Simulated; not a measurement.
# Cd_Zn in ZnS (F-43m), charge −1, part 2 of 2

Wanted: the geometry of Cd_Zn at charge −1 in ZnS (F-43m), and the states that it brings. We take a cell of 54 host atoms with 1 Zn taken out and 1 Cd put in.

Plane-wave PAW DFT, r2SCAN; relaxation and single points of a defect supercell at fixed charge in a uniform background.

So far: The structure; Relaxation, r2SCAN.

### 2. Relaxation, r2SCAN (continued)

Level of this step: plane-wave PAW DFT, r2SCAN; relaxation of all atoms of a defect supercell at fixed charge in a uniform background; PAW set soft_1.

The steps of the relaxation:

| step | energy less that of the first step (eV) | largest force component (eV/Å) |
| --- | --- | --- |
| 1 | 0.0000 | 1.9876 |
| 2 | -0.9851 | 0.4803 |
| 3 | -1.1599 | 0.0426 |
| 4 | -1.1612 | 0.0461 |
| 5 | -1.1628 | 0.0141 |

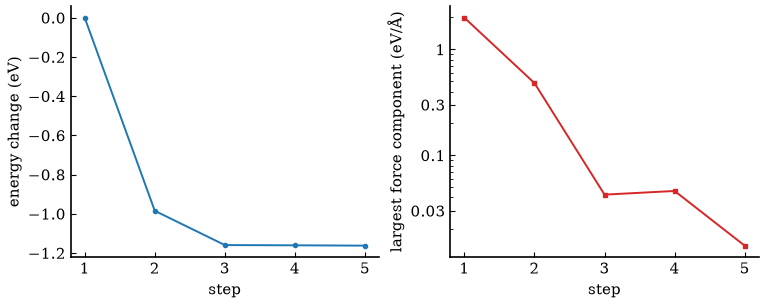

Energy and largest force along the relaxation.

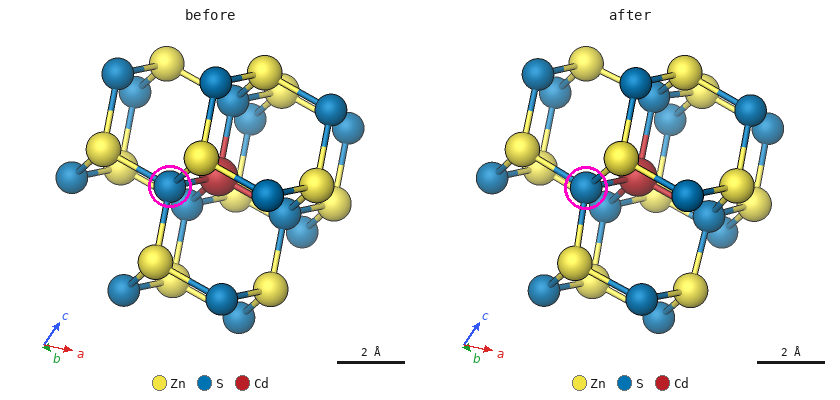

Before and after: the atoms that start within 5 Å of the centre. S22, which moves most, is ringed if it is among them.

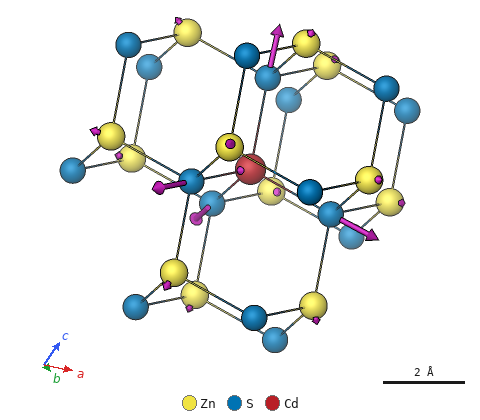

Displacements in the relaxation from the typed sites near the centre, exaggerated, the mean shift taken out; the longest in the cell stands for 0.18 Å.

The atoms that moved most (Å, from the sites as typed, ahead of the random displacement, the mean shift of all atoms taken out):

| atom | dx | dy | dz | length |
| --- | --- | --- | --- | --- |
| S22 | -0.101 | -0.101 | -0.102 | 0.175 |
| S24 | 0.091 | 0.091 | -0.082 | 0.152 |
| S28 | 0.090 | -0.081 | 0.090 | 0.152 |
| S40 | -0.081 | 0.090 | 0.090 | 0.151 |
| Zn29 | 0.007 | -0.027 | -0.027 | 0.039 |
| Zn41 | -0.027 | 0.007 | -0.026 | 0.038 |
| Zn45 | -0.026 | -0.026 | 0.006 | 0.038 |
| Zn37 | -0.006 | 0.019 | -0.022 | 0.029 |

The largest force component ends at 0.0141 eV/Å, within the tolerance of 0.02 eV/Å. The energy fell by 1.16 eV, counted from the randomly displaced start.

Neighbours of Cd47 at the end:

| atom | distance (Å) |
| --- | --- |
| S22 | 2.481 |
| S24 | 2.495 |
| S40 | 2.495 |
| S28 | 2.496 |
| Zn41 | 3.826 |
| Zn29 | 3.827 |
| Zn45 | 3.827 |
| Zn25 | 3.839 |
| Zn35 | 3.839 |
| Zn37 | 3.839 |
| Zn51 | 3.840 |
| Zn5 | 3.840 |
| Zn9 | 3.841 |
| Zn43 | 3.859 |
| Zn11 | 3.859 |
| Zn53 | 3.861 |

### 3. Levels and charges at this geometry

Defect states can disperse in a cell of this size, so the energy is taken again at a 2×2×2 shifted mesh, on the relaxed structure. This run also reports how far each state near the gap is spread, and the spin density at the nuclei.

The sampling is now a 2×2×2 shifted mesh.

qm1_M1.point/input.yaml reads:

```yaml
crystal:
  checkpoint: "../qm1_M1.relax.run"
  host: checkpoint
total_charge: -1
basis:
  ecutwfc: 500
  xc_grid: 2
hamiltonian:
  xc: r2scan
  pseudopotentials: { kind: paw, paw: { folder: soft_1 } }
kpoints:
  mp_grid: { grid: [2, 2, 2], shift: [0.5, 0.5, 0.5] }
magnetization:
  spin_polarized: true
  initial_magnetization: 1
  spin_locking: { lock_magnetization: hard }
scf:
  occupations: { method: fermi_dirac, width: 0.01 }
  max_iter: 80
output:
  forces: true
  eigenvalues: true
  charged_corrections:
    epsilon: 6.09
    static_epsilon: 9.21
    defect_position: [0.666667, 0.333333, 0.666667]
  eigenstates: { localisation: true }
  populations: true
  efg: {}
  band_densities: [{ bands: [v1, v1] }, { bands: [c1, c1] }]
  write_density: true
  write_potential: true
  volumetric_format: npy
checkpoint:
  read: "../qm1_M1.relax.run"
  write: "../qm1_M1.point.run"
  compress: false
  write_wavefunctions: false
  write_every: 100000
```

Run with:

```console
> dft run input.yaml --threads 4 --pin off --max-ram 15073MiB --backend cpu --events-out ev --progress --plain --runs-dir out
```

Numbers of over 12 decimals in the logs are rounded to 6 here.

Log:

```text
[...]
crystal.checkpoint: the structure is that of <dir>, a `relax` run, at its step 5: its result, under r2scan at a charge of -1 e; 54 atoms read, 0 with a starting moment; crystal.structure_sha256 for this input is
Cd: output.efg is read without spin–orbit coupling, which moves field gradients at and beside such atoms by some per cent and up to a factor of two; PAW files take it under magnetization.noncollinear and magnetization.spin_orbit
[...]
Crystal: 54 atoms, lattice volume = 1057.178 Å³
Basis set: ecut = 500 eV, 26813 PW (Γ), exchange–correlation on 180×180×180 points (8 copies of the dense FFT grid, shifted against one another)
Bands: 302, of which v1, the nominal top of the filled ones, is band 248 counted from 1 (247 counted from 0)
Symmetry: 1 space group operations
[...]
k-points: 4 of 8 (time reversal used)
[...]
Stability of the state it starts from, as read at its close in the collinear treatment: not read, because the mixer in use, unlike msr1, does not test its closes by its own steps (another_mixer); its run was given moments
Starting moments: Σ|m| = 1 μB on 54 of 54 sites; this step starts from the density that it was given
[...]
SCF iter  11: F=-119235.789175 eV  HF=-119235.789175 eV  |F-HF|=5.88e-9  |Δ(HF+E_count)|=   6.59e-8  Δρ=8.99e-7 (↑8.99e-7 ↓8.89e-7)  dr2=2.41e-8  dr2_τ=4.10e-10  dr2_m=2.53e-10  M=1.000 μB ∫|m|=1.023 μB  ethr=2.02e-11  ⟨swp⟩=23.4  Hψ=22839  notcnv=0
SCF 1 converged in 11 iterations: F = -119235.789175 eV  dr2 = 2.41e-8
[...]
this state was not tested for a lower state beside it, because the mixer in use, unlike msr1, does not test its closes by its own steps (another_mixer; see scf.mixing.algorithm and scf.lower_state_search)
SCF converged after 11 iterations
Magnetization: 1.0000 μB (248.0000 up, 247.0000 down)
Absolute magnetization: 1.0388 μB (∫|ρ↑−ρ↓|, with the PAW one-centre terms)
[...]
Per-site moments (μB) at R_I (Å): [(0.0075171, 0.959762), (0.00752675, 0.955974), (0.00683944, 0.959779), [... 51 left out ...]
Free energy (F): -119235.789175 eV
[...]
Internal energy: -119235.782947 eV  (E = F + TS)
E sigma→0 (E₀):  -119235.786061 eV
Entropy (-TS):   -0.006227 eV (-0.115 meV/atom)
Fermi energy:    9.242978 (↑ 9.606612, ↓ 7.301118) eV
[...]
--- Forces (eV/Å), atoms counted from 1 ---
  atom   1  Zn     0.03505652     0.05445691     0.03602714
  atom   2  S     -0.02287510     0.00607137    -0.03616034
  [... 8 atoms left out ...]
  atom  11  Zn     0.04106278     0.03361334     0.03489036
  [... 10 atoms left out ...]
  atom  22  S      0.01090779     0.00257878     0.00729302
  [... 1 atom left out ...]
  atom  24  S     -0.04029098    -0.04243870    -0.06060570
  atom  25  Zn     0.00638126     0.02101096     0.05672120
  [... 2 atoms left out ...]
  atom  28  S     -0.04008412    -0.05462363    -0.04650319
  [... 6 atoms left out ...]
  atom  35  Zn     0.01558548     0.05737366     0.02297481
  [... 4 atoms left out ...]
  atom  40  S     -0.05949096    -0.04029755    -0.03960395
  [... 2 atoms left out ...]
  atom  43  Zn     0.02893431     0.03512597     0.04399144
  [... 3 atoms left out ...]
  atom  47  Cd     0.03557719     0.03229497     0.03689459
  [... 5 atoms left out ...]
  atom  53  Zn     0.03122448     0.04382238     0.02834180
  [... 1 atom left out ...]
  max |Σ_I F_I| component: 5.36e-4 eV/Å
--- PAW observables at the nuclei: V_zz in 10²¹ V/m², potentials from the cell's mean, atoms counted from 1 ---
  [... 20 lines on atoms farther from the defect left out ...]
  atom  11  Zn V_zz =    -0.667571   η = 0.7277   by run symmetry: allowed
            electrostatic potential = -3942.567905 V   contact ρ = 169879.726824 e/Å³   contact ρ_s (e/Å³): all electrons +1.009605, valence +1.019989
  [... 20 lines on atoms farther from the defect left out ...]
  atom  22  S  V_zz =    -1.057295   η = 0.0142   by run symmetry: allowed
[...]
atom  24  S  V_zz =    -1.349858   η = 0.1329   by run symmetry: allowed
[...]
atom  25  Zn V_zz =    -0.613586   η = 0.2214   by run symmetry: allowed
[...]
atom  28  S  V_zz =    -1.355852   η = 0.1208   by run symmetry: allowed
[...]
atom  35  Zn V_zz =    -0.620557   η = 0.2324   by run symmetry: allowed
[...]
atom  40  S  V_zz =    -1.351013   η = 0.1244   by run symmetry: allowed
[...]
atom  43  Zn V_zz =    -0.671499   η = 0.7473   by run symmetry: allowed
[...]
atom  47  Cd V_zz =    -1.021219   η = 0.0616   by run symmetry: allowed
[...]
atom  53  Zn V_zz =    -0.658576   η = 0.7849   by run symmetry: allowed
[...]
--- Charged-cell corrections in eV (Makov–Payne, q = -1.000 e, ε = 6.090 of the electrons, 9.210 with the ions) ---
[...]
E_corr1          = +0.335193  (monopole, q²α_M/2εL)
  F Makov-Payne    = n/a  (the rows are of the electrons' constant alone; dft place-levels tells what screens the charge)
[...]
--- Band table (eV; the first three rows and the last of 8) ---
[...]
[... further k-points left out ...]
--- Löwdin populations: 54 sites ---
  site symbol       q [e]    m [muB]
     0     Zn     10.6957     0.0209
     1      S      7.1464     0.0090
  [... 8 atoms left out ...]
    10     Zn     10.6898     0.0179
  [... 10 atoms left out ...]
    21      S      7.1460     0.0114
  [... 1 atom left out ...]
    23      S      7.1481     0.0110
    24     Zn     10.6886     0.0161
  [... 2 atoms left out ...]
    27      S      7.1482     0.0110
  [... 6 atoms left out ...]
    34     Zn     10.6887     0.0161
  [... 4 atoms left out ...]
    39      S      7.1481     0.0110
  [... 2 atoms left out ...]
    42     Zn     10.6899     0.0179
  [... 3 atoms left out ...]
    46     Cd     18.7292     0.0284
  [... 5 atoms left out ...]
    52     Zn     10.6899     0.0180
  [... 1 atom left out ...]
  spilling = 0.010873 (of n_electrons = 495.000000)
--- Band densities, each state counted as filled ---
  window                                       electrons  max residual (eV)  cut levels
  bands: [v1, v1]                    1.000000 + 1.000000             4.4e-4           0
  bands: [c1, c1]                    1.000000 + 1.000000             1.7e-4           0
```

The job ended after 5.7 min (4 threads of Arm Neoverse V2, shared host; peak memory 8.3 GiB; 22 min of CPU time).

Under r2SCAN at a 2×2×2 shifted mesh the largest force component on this structure is 0.06 eV/Å.

From eigenstates.tsv, first k-point; energies on the run's zero. The participation number counts the atoms that a state is spread over, of 54; bands count from 0.

| spin | band | energy (eV) | occupation | participation | largest share on | share |
| --- | --- | --- | --- | --- | --- | --- |
| down | 241 | 5.090 | 1.00 | 33.7 | S24 | 0.06 |
| down | 242 | 5.218 | 1.00 | 38.4 | S22 | 0.07 |
| down | 243 | 5.292 | 1.00 | 39.7 | S28 | 0.05 |
| down | 244 | 5.292 | 1.00 | 39.8 | S40 | 0.06 |
| down | 245 | 5.709 | 1.00 | 40.1 | S28 | 0.05 |
| down | 246 | 5.710 | 1.00 | 40.1 | S40 | 0.05 |
| down | 247 | 8.886 | 0.00 | 53.2 | Cd47 | 0.03 |
| down | 248 | 9.631 | 0.00 | 51.9 | Zn15 | 0.02 |
| down | 249 | 9.777 | 0.00 | 51.6 | Cd47 | 0.03 |
| down | 250 | 9.926 | 0.00 | 47.5 | Zn21 | 0.05 |
| down | 251 | 9.949 | 0.00 | 51.1 | Zn41 | 0.03 |
| up | 243 | 5.280 | 1.00 | 39.8 | S28 | 0.05 |
| up | 244 | 5.280 | 1.00 | 39.9 | S40 | 0.06 |
| up | 245 | 5.698 | 1.00 | 40.1 | S28 | 0.05 |
| up | 246 | 5.699 | 1.00 | 40.1 | S40 | 0.05 |
| up | 247 | 8.833 | 1.00 | 53.1 | Cd47 | 0.03 |
| up | 248 | 9.578 | 0.94 | 51.4 | Zn15 | 0.03 |
| up | 249 | 9.723 | 0.00 | 50.9 | Cd47 | 0.03 |
| up | 250 | 9.890 | 0.00 | 47.5 | Zn21 | 0.05 |
| up | 251 | 9.915 | 0.00 | 51.1 | Zn41 | 0.03 |
| up | 252 | 9.915 | 0.00 | 51.0 | Zn45 | 0.03 |
| up | 253 | 9.993 | 0.00 | 39.2 | Zn3 | 0.05 |

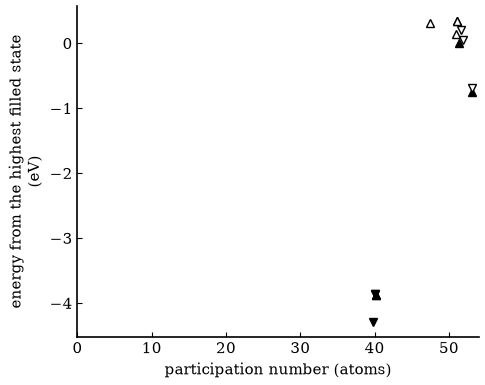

States next to the filling edge at the first k-point: energy against spread. Filled marks are occupied, open marks empty; triangles up and down are the spins.

Valence electrons by atom (Löwdin), nearest atoms first, with the excess over far atoms of the same element, which can also hold differences between inequivalent host sites (the log counts sites from 0):

| atom | distance from the centre (Å) | electrons | excess |
| --- | --- | --- | --- |
| Cd47 | 0.03 | 18.729 | - |
| S24 | 2.48 | 7.148 | 0.003 |
| S28 | 2.48 | 7.148 | 0.003 |
| S40 | 2.49 | 7.148 | 0.003 |
| S22 | 2.51 | 7.146 | 0.001 |
| Zn43 | 3.83 | 10.690 | -0.004 |
| Zn25 | 3.84 | 10.689 | -0.006 |
| Zn53 | 3.84 | 10.690 | -0.004 |

The atoms' spheres hold 0.45 of the 1 μB, none over 0.02 μB.

Contact couplings A = (2/3) μ0 ge μB gN μN ρs / (2S h), for each element's most abundant magnetic isotope:

| atom | isotope | distance from the centre (Å) | contact spin density (e/Å³) | A (MHz) |
| --- | --- | --- | --- | --- |
| Cd47 | 111Cd | 0.03 | 2.32 | -326.7 |
| Zn13 | 67Zn | 6.60 | 1.32 | 54.8 |
| Zn7 | 67Zn | 6.60 | 1.25 | 52.0 |
| Zn49 | 67Zn | 6.60 | 1.25 | 51.9 |
| Zn17 | 67Zn | 6.60 | 1.25 | 51.9 |
| S22 | 33S | 2.51 | 1.01 | 51.3 |
| Zn31 | 67Zn | 5.38 | 1.24 | 51.3 |
| Zn15 | 67Zn | 5.39 | 1.24 | 51.3 |
| Zn1 | 67Zn | 5.39 | 1.23 | 51.2 |
| S8 | 33S | 7.00 | 0.994 | 50.6 |

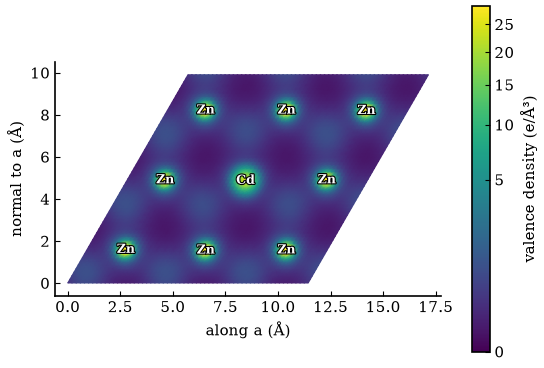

Valence density in the ac plane at fractional y = 0.333, through the centre, with atoms of Zn and Cd within 0.45 Å of it. It is the smooth field of the valence electrons, not physical close to the nuclei. The colour scale is stretched toward low values.

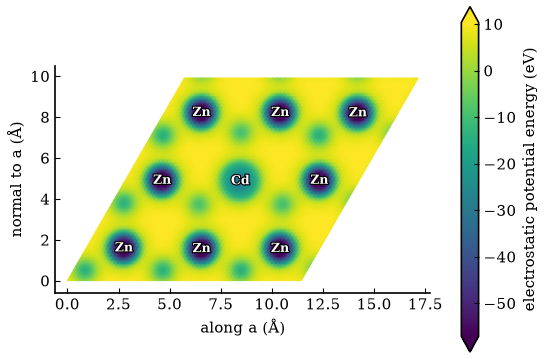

Electrostatic potential energy in the ac plane at fractional y = 0.333, through the centre, with atoms of Zn and Cd within 0.45 Å of it. With pseudopotentials it is smooth inside the atoms' cores, unlike the true potential.

From the caveats of place-levels on the r2SCAN run of this state at a 2×2×2 shifted mesh, each cut to its opening words:

- charge −1 (1 μB): it parts from the run at its places by a charge that spreads by about 3.9 Å along one vector (1.6 Å or more is wide), by its potential at epsilon 6.09, taken [...]
- charge −1 (1 μB): a band-filling correction moves a carrier to the host's band edge, which changes its energy by -1.096 eV
- charge −1 (1 μB): its moments are held at its close (magnetization.spin_locking), by a field of 0.360 eV a Bohr magneton, and its energy and levels are of the state that this [...]
- charge −1 (1 μB): flagged: stability check not made

### 4. Results

* charge: −1
* total moment: 1.00 μB, locked in the input
* energy gained in the first finished relaxation of this state as set up: 1.16 eV, from the randomly displaced start
* largest displacement from the ideal sites: 0.18 Å
* neighbours of Cd47: S 2.48, S 2.49, S 2.50, S 2.50, Zn 3.83, Zn 3.83, Zn 3.83, Zn 3.84, Zn 3.84, Zn 3.84, Zn 3.84, Zn 3.84, Zn 3.84, Zn 3.86 Å
* move of Cd47 off its site: 0.03 Å
* states at the filling edge: filled in part

**Reading.** At charge −1 the cell relaxes by 1.16 eV from its start (a figure that depends in part on that start) in its first finished relaxation; after the last one (r2SCAN) atoms stand up to 0.18 Å from the ideal sites. place-levels (r2SCAN) holds charge −1 at 1 μB, and puts (0/−1) at 2.71 eV (with band filling) above the valence top, with a gap of 2.70 eV. The energy fell by 1.163 eV from the randomly displaced start; against the sites as typed, S22 ends farthest off, by 0.18 Å, once the mean shift is taken out. Against a neutral run at the same places, place-levels reads the difference in charge as wide (3.91 Å where it is widest against the cell, wide from 1.62 Å); the carrier so read can be that of either run. Under r2SCAN at a 2×2×2 shifted mesh, some levels at the filling edge are filled in part, under a smearing of 0.01 eV. Under r2SCAN at a 2×2×2 shifted mesh, the place-levels run that reads this state adds a band-filling term of -1.10 eV, which it does where it finds carriers beyond a band edge of the host. Under r2SCAN the spin or a carrier reads as spread out; as far as it is, those hyperfine couplings shrink as the cell grows and aren't those of a centre alone. What this leaves open: r2SCAN makes the gap too small and tends to spread out bound carriers; spin–orbit coupling, which can matter with heavy atoms, is left out.

[Logs are printed without paths, hosts, clocks, repeated set-up lines and the standing remarks that a program may print on its own settings, such as how far it seeks lower states.]

[Hosts, paths, dates, database ids (printed as entryN), source tags and the programs' standing remarks are cut or masked in the printed files.]

[A defect's name tells the site on which it was built; relaxed atoms can leave that site.]

[For some hosts the program warned that the k-mesh of the response run may be too coarse for force constants and the static dielectric constant; such warnings are not shown here.]
